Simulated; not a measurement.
# Meshes and cutoff for the phonons of NaI (Fm-3m)

Aim: how dense must the meshes and how high the cutoff be for the phonons of NaI (Fm-3m)?

Program: an electronic-structure code. Level of theory: DFT PBE, scalar-relativistic, plane waves, PAW. Results are calculated unless marked as measured.

**1. Set-up**

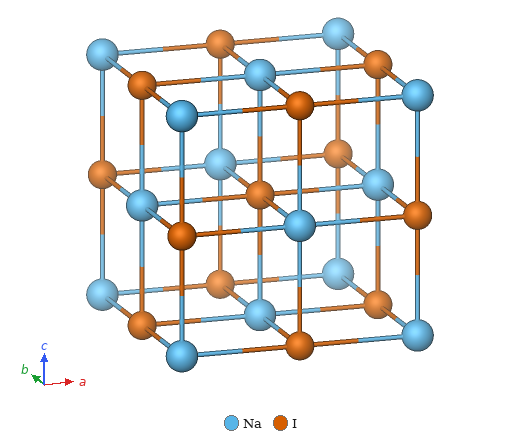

The cell as given, slightly off an axis (sodium blue, iodine orange). This picture shows the conventional cell, with its axes. Some periodic images of atoms are drawn too.

**2. Tight relaxation**

Phonons need a cell at rest on their own settings, so the relaxation is repeated with tight tolerances on forces and stress on the k mesh and occupations of the first response run.

File input.yaml:

```yaml
crystal:
  lattice:
    - [0.0, 3.2640968181, 3.2640968181]
    - [3.2640968181, 0.0, 3.2640968181]
    - [3.2640968181, 3.2640968181, 0.0]
  atoms:
    - { symbol: Na, position: [0.0, 0.0, 0.0] }
    - { symbol: I, position: [0.5, 0.5, 0.5] }
kpoints:
  mp_grid: { grid: [8, 8, 8] }
hamiltonian:
  xc: pbe
scf:
  occupations: { method: fixed }
output:
  forces: true
  stress: true
  eigenvalues: true
relax:
  adjacent_minimum: "off"
  f_tol: 0.001
  max_steps: 60
  cell: { stress_tol: 0.01 }
```

Command:

```
dft run input.yaml --threads 4 --pin off --max-ram 7168MiB --backend cpu --events-out ev --progress --plain --runs-dir out
```

Numbers of over 12 decimals in the logs are rounded to 6 here.

Log:

```text
Engine: dft, aarch64-unknown-linux-gnu
Pseudopotentials: kind: paw
Pseudopotential: Na, paw, valence charge 9, recommended cutoff 420 eV (normal), Na.paw
Pseudopotential: I, paw, valence charge 17, recommended cutoff 420 eV (normal), I.paw
Functional definition: PBE
  parameter kappa = 0.804
  parameter beta = 0.066725
  exchange = pbe_x(kappa = kappa, mu = beta*pi^2/3)
[...]
--- Relaxed structure (1 steps of the walk, 1 accepted, 1 SCFs on fresh bases) ---
  F+E_penalty+E_count = -9001.88497988 eV   max|allowed force component| = 2.756e-29 eV/Å   (the final SCF, on the basis selected at the relaxed cell)
  cell:  # Å, volume = 69.5535 Å³
    - [0.0, 3.2640968181, 3.2640968181]
    - [3.2640968181, 0.0, 3.2640968181]
    - [3.2640968181, 3.2640968181, 0.0]
  atoms:
    - { symbol: Na, position: [0.0, 0.0, 0.0] }
    - { symbol: I, position: [0.5, 0.5, 0.5] }
[key lines of the parts left out:]
SCF converged after 9 iterations
Free energy (F): -9001.884980 eV
Fermi energy:    2.802700 eV
P = ⅓ Tr σ = 0.0064 GPa (0.064 kbar)
```

The job ended after 1.4 s (4 threads of Arm Neoverse V2, shared host; peak memory 0.36 GiB).

Little changed from the start: no atom moved by 0.005 Å and no cell edge by 0.1 %.

Numbers from this step:

- pressure: 0.006409 GPa
- gap on the k-mesh: 3.578 eV
- volume per atom: 34.78 Å³
- direct gap on mesh: 3.578 eV

The forces vanish by symmetry and the pressure is 0.006 GPa, within the tolerances set. The cell now holds 34.78 Å³/atom.

**3. The dispersion**

Stability and thermal properties need the whole zone. Linear response on a 4×4×4 q mesh gives force constants as far as a supercell of that size would, and the tensors from the zone-centre run are typed in so that the long-range dipole term is interpolated apart.

input.yaml, the sections that differ from step 2:

```yaml
output:
  eigenvalues: true
phonons:
  method: dfpt
  qmesh: [4, 4, 4]
  temperatures: { t_max: 1000, t_step: 50 }
  qpath:
    path:
      - [[0.0, 0.0, 0.0], [0.5, 0.0, 0.5], [0.625, 0.25, 0.625]]
      - [[0.375, 0.375, 0.75], [0.0, 0.0, 0.0], [0.5, 0.5, 0.5], [0.5, 0.25, 0.75], [0.5, 0.0, 0.5]]
    npoints: 10
  non_analytic_term:
    high_frequency_dielectric_tensor: [[3.331, 0.0, 0.0], [0.0, 3.331, 0.0], [0.0, 0.0, 3.331]]
    born_effective_charges:
      - { species: Na, tensor: [[1.2097, 0.0, 0.0], [0.0, 1.2097, 0.0], [0.0, 0.0, 1.2097]] }
      - { species: I, tensor: [[-1.2097, 0.0, 0.0], [0.0, -1.2097, 0.0], [0.0, 0.0, -1.2097]] }
    source: "zone-centre run at this cell"
# crystal, kpoints, hamiltonian, scf: as in step 2
# relax: removed
```

Log:

```text
[...]
Crystal: 2 atoms, lattice volume = 69.554 Å³
Basis set: ecut = 420 eV, 1363 PW (Γ), exchange–correlation on 64×64×64 points (8 copies of the dense FFT grid, shifted against one another)
Bands: 17, of which v1, the nominal top of the filled ones, is band 13 counted from 1 (12 counted from 0)
Symmetry: 48 space group operations
k-points: 29 of 512
[...]
SCF iter   1: F=—  HF=-9001.885122 eV  |F-HF|=—  |Δ(HF+E_count)|=         —  Δρ=5.08e-4  dr2=3.77e-4  ethr=1.77e-3  ⟨swp⟩=5.1  Hψ=2181  notcnv=0  defer=52
[...]
SCF iter  12: F=-9001.884980 eV  HF=-9001.884980 eV  |F-HF|=1.09e-11  |Δ(HF+E_count)|=  1.82e-11  Δρ=9.98e-8  dr2=8.00e-12  ethr=1.00e-12  ⟨swp⟩=7.0  Hψ=2878  notcnv=0
SCF 1 converged in 12 iterations: F = -9001.884980 eV  dr2 = 8.00e-12
[...]
NSCF: frozen V_eff on 29 k-points
[...]
DFPT response loops at q = (0, 0, 0) (fractional): preconditioner auto → none (the input reference at scf.mixing.eps_inf says where Resta's filter doesn't serve); β = 0.50; Broyden in place of MSR1
[...]
SCF converged after 12 iterations
Free energy (F): -9001.884980 eV
[...]
Internal energy: -9001.884980 eV  (E = F + TS)
E sigma→0 (E₀):  -9001.884980 eV
Fermi energy:    2.802702 eV
[...]
--- Band table (eV; the first three rows and the last of 29) ---
  k-point 0: bands = [... 9 lower, -8.1502, 2.8027, 2.8027, 2.8027, 6.3803, 10.7615, 10.7615, 10.7615]
  k-point 1: bands = [... 9 lower, -8.1104, 2.3624, 2.7609, 2.7609, 6.8873, 10.3876, 10.9061, 10.9061]
  k-point 2: bands = [... 9 lower, -8.0111, 1.5665, 2.6643, 2.6643, 7.6680, 10.2657, 10.7725, 10.7725]
  k-point 28: bands = [... 9 lower, -7.7820, 1.4616, 1.4616, 1.9155, 8.5732, 10.2673, 10.2673, 10.6621]
--- Phonons (Γ-DFPT): 2 representative perturbations + reference (Σ response iterations 6) ---
  ASR residual: 3.129e-5 → 0.000e0 eV/Å²; symmetrization residual: 3.029e-7 eV/Å²
  ASR residual per site (eV/Å²): 1.93e-5 3.13e-5
  Γ frequencies (cm⁻¹): 0.00 0.00 0.00 103.31 103.31 103.31
--- Phonons (arbitrary-q DFPT): 8 irreducible q on the 4×4×4 mesh ---
  q = [0.0000, 0.0000, 0.0000] (star 1, of the zone-centre solve; hermiticity 7.93e-7, symmetrization 5.95e-11): -0.00 -0.00 -0.00 103.31 103.31 103.31
  q = [0.0000, 0.0000, 0.2500] (star 8, 2 solved perturbations on 288 of 512 k-point pairs; hermiticity 2.35e-6, symmetrization 1.82e-11): 32.57 32.57 52.38 102.91 102.91 163.54
[...]
q = [0.0000, 0.2500, 0.2500] (star 6, 4 solved perturbations in 528 linear systems a pass and spin channel, the states on 164 of 512 k-point pairs; hermiticity 3.62e-6, symmetrization 3.26e-12): 29.74 29.74 61.78 105.57 105.57 134.31
[...]
sum rule: each row above includes the acoustic sum rule's correction from the zone centre's row sums; it moved no ω² by more than (0.48 cm⁻¹)²
  mesh force constants: q→R imaginary residual 3.48e-18; ASR residual 3.129e-5 → 0.000e0 eV/Å²; symmetrization residual 8.882e-16 eV/Å²
  interpolated dispersion: 63 rows × 6 modes
  density of states and harmonic sums: on the 16×16×16 q-mesh, interpolated from the force constants of a 4×4×4 supercell (with the dipole–dipole term of supplied tensors)
  largest difference from the sums on the solved wave vectors: F 1.47e-2 eV, S 1.87e-5 and C_V 3.97e-6 eV/K
  zero-point energy: 0.030915 eV/cell   skipped modes (ω ≤ 0): 3   left out of the sums: 1.22e-4 of the cell's modes: C_V's classical limit lies that fraction below 3 k_B per atom; for a crystal, a wire or a layer, F and S can be off by more, and a phonons.interpolated_qmesh denser along its periods is the remedy for the sampling
```

It took 1.7 min on 4 threads; peak memory 1.5 GiB; 6.7 min of CPU time.

The column dr2 measures how far the density is from self-consistency, as an energy; F and HF (Harris–Foulkes) agree once it is small.

Numbers from this step:

```yaml
sum_rule_residual_before_enforcement: 3.13e-5 eV/Å²
lowest_frequency_on_the_path: 0 cm⁻¹
point_group: m-3m
highest_frequency_on_the_path_or_at_a_solved_wavevector: 164 cm⁻¹
mean_frequency: 83.1 cm⁻¹
debye_temperature_second_moment: 169 K
logarithmic_mean_frequency: 74.4 cm⁻¹
highest_optical_mode_at_the_zone_centre_no_lo_to_term: 103.3 cm⁻¹
lowest_optical_zone_centre_mode: 103.3 cm⁻¹
lowest_mode_on_the_q_mesh_acoustic_modes_at_gamma_apart: 29.74 cm⁻¹
zero_point_energy_per_atom: 15.46 meV
heat_capacity_at_300_k: 24.55 J/(mol atoms K)
vibrational_entropy_at_300_k: 50.84 J/(mol atoms K)
edges_of_the_widest_gap_between_branches_on_path_and_mesh: 74.3, 99.4 cm⁻¹
```

Frequencies (cm⁻¹) solved at each irreducible wavevector; negative means imaginary. Frequencies by wavevector, by row:

```csv
q in reciprocal lattice units,star,mode 1,mode 2,mode 3,mode 4,mode 5,mode 6
0 0 0,1,0,0,0,103.3,103.3,103.3
0 0 0.25,8,32.6,32.6,52.4,102.9,102.9,163.5
0 0 -0.5,4,46.1,46.1,74.3,102.5,102.5,164
0 0.25 0.25,6,29.7,29.7,61.8,105.6,105.6,134.3
0 0.25 -0.5,24,43.6,55,63,104.4,107.8,131.7
0 0.25 -0.25,12,44.6,46.3,67.7,101.5,108.5,143.7
0 -0.5 -0.5,3,38.8,38.8,60.1,107,107,112.8
0.25 -0.5 -0.25,6,52.5,52.5,57.7,110.4,110.4,116.5
```

Interpolated from a 4×4×4 q mesh, with the LO-TO term (at Γ the limit along the path; where Γ stands inside the path, tables give the limit on arrival). Phonon branches along the path, in cm⁻¹:

```csv
point,branch 1,branch 2,branch 3,branch 4,branch 5,branch 6
Γ,0,0,0,103,103,163
X,39,39,60,107,107,113
U,45,57,59,106,111,121
jump to K,45,57,59,106,111,121
Γ,0,0,0,103,103,163
L,46,46,74,102,102,164
W,52,52,58,110,110,116
X,39,39,60,107,107,113
```

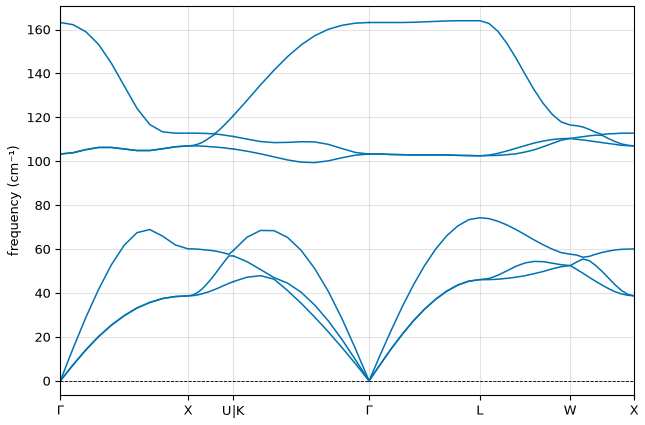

Phonon branches along the path.

Symmetry leaves 8 wavevectors to solve. The lowest mode among them, the acoustic zeros apart, lies at q = (0, 0.25, 0.25) and is real, 29.7 cm⁻¹.

**4. Another q mesh, q mesh 2×2×2**

The q mesh is changed to 2×2×2, to see how far the force constants must reach.

input.yaml: that of step 3 with these lines changed.

```diff
@@ -18,3 +18,3 @@
   method: dfpt
-  qmesh: [4, 4, 4]
+  qmesh: [2, 2, 2]
   temperatures: { t_max: 1000, t_step: 50 }
```

Log:

```text
[...]
Crystal: 2 atoms, lattice volume = 69.554 Å³
Basis set: ecut = 420 eV, 1363 PW (Γ), exchange–correlation on 64×64×64 points (8 copies of the dense FFT grid, shifted against one another)
Bands: 17, of which v1, the nominal top of the filled ones, is band 13 counted from 1 (12 counted from 0)
Symmetry: 48 space group operations
k-points: 29 of 512
[...]
SCF iter   1: F=—  HF=-9001.885122 eV  |F-HF|=—  |Δ(HF+E_count)|=         —  Δρ=5.08e-4  dr2=3.77e-4  ethr=1.77e-3  ⟨swp⟩=5.1  Hψ=2181  notcnv=0  defer=52
[...]
SCF iter  12: F=-9001.884980 eV  HF=-9001.884980 eV  |F-HF|=1.09e-11  |Δ(HF+E_count)|=  1.82e-11  Δρ=9.98e-8  dr2=8.00e-12  ethr=1.00e-12  ⟨swp⟩=7.0  Hψ=2878  notcnv=0
SCF 1 converged in 12 iterations: F = -9001.884980 eV  dr2 = 8.00e-12
[...]
SCF converged after 12 iterations
Free energy (F): -9001.884980 eV
[...]
Internal energy: -9001.884980 eV  (E = F + TS)
E sigma→0 (E₀):  -9001.884980 eV
Fermi energy:    2.802702 eV
[...]
--- Band table (eV; the first three rows and the last of 29) ---
  k-point 0: bands = [... 9 lower, -8.1502, 2.8027, 2.8027, 2.8027, 6.3803, 10.7615, 10.7615, 10.7615]
  k-point 1: bands = [... 9 lower, -8.1104, 2.3624, 2.7609, 2.7609, 6.8873, 10.3876, 10.9061, 10.9061]
  k-point 2: bands = [... 9 lower, -8.0111, 1.5665, 2.6643, 2.6643, 7.6680, 10.2657, 10.7725, 10.7725]
  k-point 28: bands = [... 9 lower, -7.7820, 1.4616, 1.4616, 1.9155, 8.5732, 10.2673, 10.2673, 10.6621]
[...]
ASR residual: 3.129e-5 → 0.000e0 eV/Å²; symmetrization residual: 3.029e-7 eV/Å²
  ASR residual per site (eV/Å²): 1.93e-5 3.13e-5
  Γ frequencies (cm⁻¹): 0.00 0.00 0.00 103.31 103.31 103.31
--- Phonons (arbitrary-q DFPT): 3 irreducible q on the 2×2×2 mesh ---
[...]
interpolated dispersion: 63 rows × 6 modes
[...]
```

The job ended after 18 s (4 threads; peak memory 0.72 GiB).

Numbers from this step:

* mean frequency: 83.6 cm⁻¹
* Debye temperature (second moment): 171 K
* logarithmic mean frequency: 74.3 cm⁻¹
* lowest mode on the q mesh (acoustic modes at Γ apart): 38.75 cm⁻¹
* zero-point energy per atom: 15.54 meV
* heat capacity at 300 K: 24.54 J/(mol atoms K)
* vibrational entropy at 300 K: 50.88 J/(mol atoms K)
* edges of the widest gap between branches, on path and mesh: 74.3, 94.3 cm⁻¹

Frequencies (cm⁻¹) solved at each irreducible wavevector; negative means imaginary. Frequencies by wavevector, by row:

```csv
q in reciprocal lattice units,star,mode 1,mode 2,mode 3,mode 4,mode 5,mode 6
0 0 0,1,0,0,0,103.3,103.3,103.3
0 0 -0.5,4,46.1,46.1,74.3,102.5,102.5,164
0 -0.5 -0.5,3,38.8,38.8,60.1,107,107,112.8
```

Interpolated from a 2×2×2 q mesh, with the LO-TO term (at Γ the limit along the path; where Γ stands inside the path, tables give the limit on arrival). Phonon branches along the path, in cm⁻¹:

```csv
point,branch 1,branch 2,branch 3,branch 4,branch 5,branch 6
Γ,0,0,0,103,103,163
X,39,39,60,107,107,113
U,42,55,58,102,116,122
jump to K,42,55,58,102,116,122
Γ,0,0,0,103,103,163
L,46,46,74,102,102,164
W,50,50,56,110,115,115
X,39,39,60,107,107,113
```

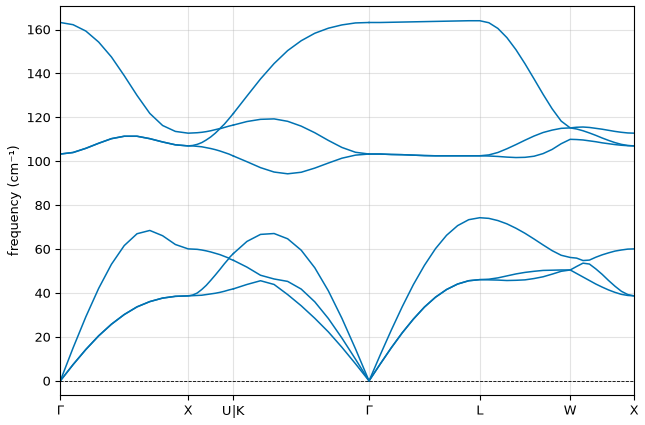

Phonon branches along the path.

The mean frequency is 83.6 cm⁻¹, +0.5 cm⁻¹ against the base run.

On this path the spectrum ends at 164 cm⁻¹ (between Γ and L). No branch goes imaginary on this path.

**5. Another q mesh, k-mesh 9×9×9, q mesh 3×3×3**

The q mesh is changed to 3×3×3, to see how far the force constants must reach; the k mesh is 9×9×9, against 8×8×8 in the base run, so that the q mesh divides it.

input.yaml: that of step 4 with these lines changed.

```diff
@@ -9,3 +9,3 @@
 kpoints:
-  mp_grid: { grid: [8, 8, 8] }
+  mp_grid: { grid: [9, 9, 9] }
 hamiltonian:
@@ -18,3 +18,3 @@
   method: dfpt
-  qmesh: [2, 2, 2]
+  qmesh: [3, 3, 3]
   temperatures: { t_max: 1000, t_step: 50 }
```

Log:

```text
[...]
Crystal: 2 atoms, lattice volume = 69.554 Å³
Basis set: ecut = 420 eV, 1363 PW (Γ), exchange–correlation on 64×64×64 points (8 copies of the dense FFT grid, shifted against one another)
Bands: 17, of which v1, the nominal top of the filled ones, is band 13 counted from 1 (12 counted from 0)
Symmetry: 48 space group operations
k-points: 35 of 729
[...]
k-point 34: bands = [... 9 lower, -7.7882, 1.3197, 1.5799, 2.0017, 8.5675, 9.9492, 10.1787, 11.1983]
[...]
ASR residual: 6.155e-5 → 0.000e0 eV/Å²; symmetrization residual: 2.078e-6 eV/Å²
  ASR residual per site (eV/Å²): 1.01e-5 6.16e-5
  Γ frequencies (cm⁻¹): 0.00 0.00 0.00 103.31 103.31 103.31
--- Phonons (arbitrary-q DFPT): 4 irreducible q on the 3×3×3 mesh ---
[...]
interpolated dispersion: 63 rows × 6 modes
[...]
[key lines of the parts left out:]
SCF converged after 10 iterations
Free energy (F): -9001.884988 eV
Fermi energy:    2.802696 eV
```

The job ended after 62 s (4 threads; peak memory 1.2 GiB; 4.1 min of CPU time).

The mean frequency is 83.1 cm⁻¹, +0.0 cm⁻¹ against the base run, whose k mesh differs too.

**6. Another q mesh, k-mesh 12×12×12, q mesh 6×6×6**

The q mesh is changed to 6×6×6, to see how far the force constants must reach; the k mesh is 12×12×12, against 8×8×8 in the base run, so that the q mesh divides it.

input.yaml: that of step 5 with these lines changed.

```diff
@@ -9,3 +9,3 @@
 kpoints:
-  mp_grid: { grid: [9, 9, 9] }
+  mp_grid: { grid: [12, 12, 12] }
 hamiltonian:
@@ -18,3 +18,3 @@
   method: dfpt
-  qmesh: [3, 3, 3]
+  qmesh: [6, 6, 6]
   temperatures: { t_max: 1000, t_step: 50 }
```

Log:

```text
[...]
Crystal: 2 atoms, lattice volume = 69.554 Å³
Basis set: ecut = 420 eV, 1363 PW (Γ), exchange–correlation on 64×64×64 points (8 copies of the dense FFT grid, shifted against one another)
Bands: 17, of which v1, the nominal top of the filled ones, is band 13 counted from 1 (12 counted from 0)
Symmetry: 48 space group operations
k-points: 72 of 1728
[...]
k-point 71: bands = [... 9 lower, -7.7820, 1.4616, 1.4616, 1.9155, 8.5732, 10.2673, 10.2673, 10.6621]
[...]
ASR residual: 1.127e-4 → 0.000e0 eV/Å²; symmetrization residual: 7.800e-7 eV/Å²
  ASR residual per site (eV/Å²): 2.62e-5 1.13e-4
  Γ frequencies (cm⁻¹): 0.00 0.00 0.00 103.31 103.31 103.31
--- Phonons (arbitrary-q DFPT): 16 irreducible q on the 6×6×6 mesh ---
[...]
interpolated dispersion: 63 rows × 6 modes
[...]
[key lines of the parts left out:]
SCF converged after 12 iterations
Free energy (F): -9001.884986 eV
Fermi energy:    2.802694 eV
```

It took 17 min on 4 threads; peak memory 4.1 GiB.

Frequencies (cm⁻¹) solved at each irreducible wavevector; negative means imaginary. Frequencies by wavevector, by row:

```csv
q in reciprocal lattice units,star,mode 1,mode 2,mode 3,mode 4,mode 5,mode 6
0 0 0,1,0,0,0,103.3,103.3,103.3
0 0 0.1667,8,23,23,37,103.1,103.1,163.4
0 0 0.3333,8,39.9,39.9,64.3,102.7,102.7,163.7
0 0 -0.5,4,46.1,46.1,74.3,102.5,102.5,164
0 0.1667 0.1667,6,21.9,21.9,45.6,104.6,104.6,149.1
0 0.1667 0.3333,24,34.6,40.1,61.3,104.2,104.8,145
0 0.1667 -0.5,24,45.1,52.8,67.8,103.3,105.5,146.7
0 0.1667 -0.3333,24,46.3,46.4,68.5,101.8,106.7,149.2
0 0.1667 -0.1667,12,32,36.7,55.2,101.8,106,155.1
0 0.3333 0.3333,6,35,35,68.8,106.4,106.4,120.3
0 0.3333 -0.5,24,41.4,49.4,62,105.6,109.4,119.1
0 0.3333 -0.3333,12,47.4,53.5,65.7,103,110.7,128.7
0 -0.5 -0.5,3,38.8,38.8,60.1,107,107,112.8
0.1667 0.3333 -0.5,24,43.3,48.4,65.3,104.4,108.1,132.5
0.1667 0.3333 -0.3333,24,49.5,54.3,62.7,105.5,109,128.5
0.1667 -0.5 -0.3333,12,46.8,53.9,56.8,108.8,111.7,114.2
```

The mean frequency is 83.1 cm⁻¹, +0.0 cm⁻¹ against the base run, whose k mesh differs too.

(Continued in part 2 of 3.)

[Logs are printed without paths, hosts, clocks, repeated set-up lines and the standing remarks that a program may print on its own settings, such as how far it seeks lower states.]

[Hosts, paths, dates, database ids (printed as entryN), source tags and the programs' standing remarks are cut or masked in the printed files.]
